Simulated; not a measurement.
# CdSe: infrared and Raman lines

CdSe (space group F4̄3m, No. 216), with a = 6.012 Å. Zone-centre modes computed with LDA by linear response. Each line is drawn with a width of 12 cm⁻¹, chosen for the plot; the lines are those of transverse modes, and the longitudinal ones of polar modes lie higher.

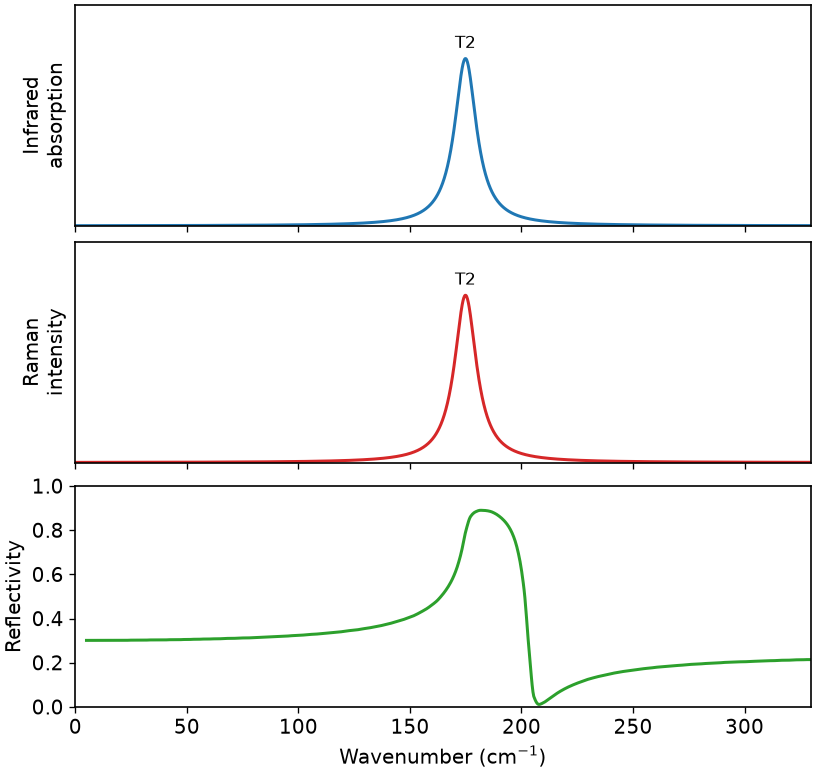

With two atoms in the primitive cell there are 3 optical modes. The two transverse ones lie at 174.9 cm⁻¹; the longitudinal one is lifted by its electric field. The crystal lacks a centre of inversion, which lets a mode appear in both spectra: 175 cm⁻¹. The vibrations raise the dielectric constant from 8.64 (electrons alone) to 11.75. By the Lyddane–Sachs–Teller relation the longitudinal partner of the single infrared mode then lies at 204 cm⁻¹. More than 80 % of the light is reflected from about 175 to 195 cm⁻¹: the reststrahlen band. The reflectivity treats each mode as an oscillator whose damping is assumed to be 2 % of its frequency.

Run time: 2.6 min on 16 threads of Intel Xeon 6975P-C (Granite Rapids), shared host (DFPT phonons and Raman tensors, LDA, CdSe, 2 atoms, k-mesh 12×12×12, cutoff 1387.8 eV).
